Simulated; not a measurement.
# Atoms in CdP₂

CdP₂ in the orthorhombic space group Pna2₁, a = 9.860 Å, b = 5.386 Å and c = 5.156 Å. Cell and atoms were relaxed with PBEsol.

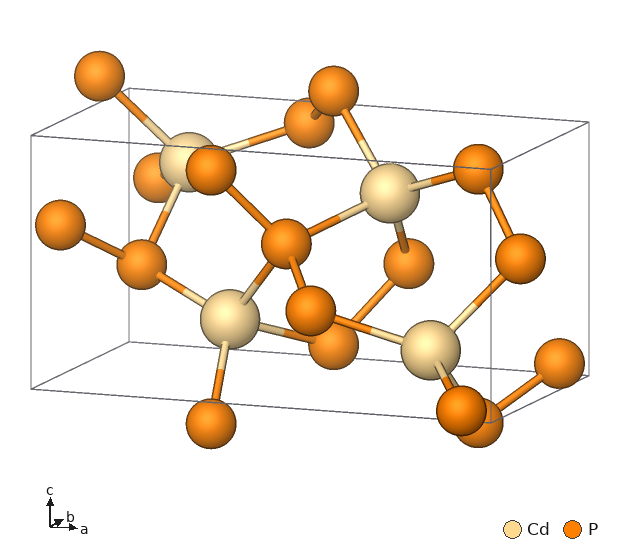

The frame is the conventional cell. Atoms beyond the cell are drawn where they complete the neighbours of those inside.

Around each Cd lie four P, 2.52–2.58 Å away. Each P is bound to two Cd and two P. The bonds link all atoms into one three-dimensional net.

The conventional cell holds 4 formula units in 273.8 Å³, which makes a density of 4.23 g/cm³. The structure is taken as given: this run doesn't tell whether it is the form that the compound takes at room conditions.

The run (cell relaxation, PBEsol, CdP2, 12 atoms, k-mesh 3×5×5, cutoff 420 eV) took 33 s on 4 threads of Arm Neoverse V2, shared host.
